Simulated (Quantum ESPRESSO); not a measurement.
## Calcium: vibrational entropy S against temperature, fitted and tested on a withheld row

System: Calcium, 1 Ca in the cell, space group Fm-3m. Cell as run: a = 3.856, b = 3.856, c = 3.856 Å, angles 60.0, 60.0, 60.0°, 1 atoms. From the study “Calcium (Fm-3m): phonons by linear response”.

Method: DFT PBEsol, scalar-relativistic, plane waves, PseudoDojo norm-conserving pseudopotentials (Quantum ESPRESSO 7.5). Settings shared by all rows: cutoff 68 Ry, 12×12×12 k-mesh, Marzari-Vanderbilt occupations, smearing width 0.02 Ry, 4×4×4 q-mesh, acoustic sum rule “crystal”, DOS mesh 14×14×14. These are harmonic frequencies at zero temperature: anharmonic shifts and linewidths and thermal expansion are left out. No coupling constant is taken from ph.x, since the sums are unsound here: the spectrum is unstable, unfinished or interpolated from too coarse a mesh.

Harmonic thermodynamic functions per atom, summed over the density of states scaled to three modes an atom; melting is ignored.

Results; the value marked ? is withheld:

```csv
temperature (K),vibrational entropy S (J/mol-atom/K)
0,0.00
50,5.92
100,17.14
200,32.46
300,42.18
400,49.22
500,54.72
600,?
700,63.06
800,66.37
900,69.30
1000,71.92
```

Fit the rows given and predict the vibrational entropy S at temperature = 600 K.

**Law.** At high temperature the harmonic entropy is S = 3R [ln(T/θ₀) + 1] + b/T², with kθ₀ the geometric mean of ħω, so S − 3R ln T is a straight line in 1/T² (3R = 24.943 J/(mol K), T in K). Only rows from 300 K up are used. In symbols, S − 3R ln T = c0 + c1 (10⁴/T²), with vibrational entropy S in J/mol-atom/K.

**Fit.** Least squares on 7 rows: the means are 0.0388556 for 10⁴/T² and -100.298 for S − 3R ln T; the sums about the means are Sxx = 0.00819644 and Sxy = 0.0235564. So c1 = Sxy/Sxx = 2.874 and c0 = -100.298 − c1 × 0.0388556 = -100.409.

| temperature (K) | 10⁴/T² | S − 3R ln T | computed | fit | computed − fit |
| --- | --- | --- | --- | --- | --- |
| 300 | 0.11111 | -100.0917 | 42.18 | 42.182 | -0.002 |
| 400 | 0.0625 | -100.2275 | 49.22 | 49.218 | 0.002 |
| 500 | 0.04 | -100.2935 | 54.72 | 54.719 | 0.001 |
| 700 | 0.020408 | -100.3462 | 63.06 | 63.056 | 0.004 |
| 800 | 0.015625 | -100.3669 | 66.37 | 66.373 | -0.003 |
| 900 | 0.012346 | -100.3749 | 69.30 | 69.301 | -0.001 |
| 1000 | 0.01 | -100.3829 | 71.92 | 71.923 | -0.003 |

The intercept is 3R (1 − ln θ₀), so θ₀ = exp(1 − c0/3R) = 152 K, or 106 cm⁻¹.

**Prediction.** At temperature = 600 K, 10⁴/T² = 0.027778, the fit gives S − 3R ln T = -100.3292, so the law predicts 59.232 J/mol-atom/K. The computed value is 59.23 J/mol-atom/K, within one unit of its last digit of the prediction. The row lies between fitted rows, so this is an interpolation.

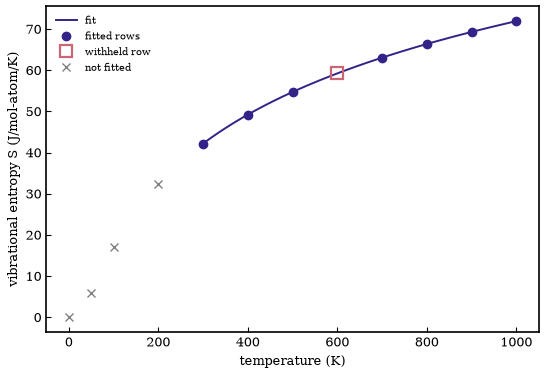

The rows, the fitted law and the withheld row.

Measured cost of this study's runs, whether or not they are used above (PBEsol, Ca, 1 atom, k-mesh 12×12×12, cutoff 68 Ry, q-mesh 4×4×4), on shared hosts:

| program | run | hardware | wall time |
| --- | --- | --- | --- |
| Quantum ESPRESSO's ph.x | phonons by linear response | 4 MPI ranks of Intel Xeon at 2.70GHz | 54 min |
| Quantum ESPRESSO's matdyn.x | phonon density of states, Eliashberg function | 1 thread of Intel Xeon at 2.70GHz | 14 s |

Each time is that of one step. Some steps read the files of earlier runs, which need not all be listed here.

[Host names and launcher messages were left out of these logs when they were recorded.]

[Logs are printed without paths, hosts, clocks, repeated set-up lines and the standing remarks that a program may print on its own settings, such as how far it seeks lower states.]

[Hosts, paths, dates, database ids (printed as entryN), source tags and the programs' standing remarks are cut or masked in the printed files.]
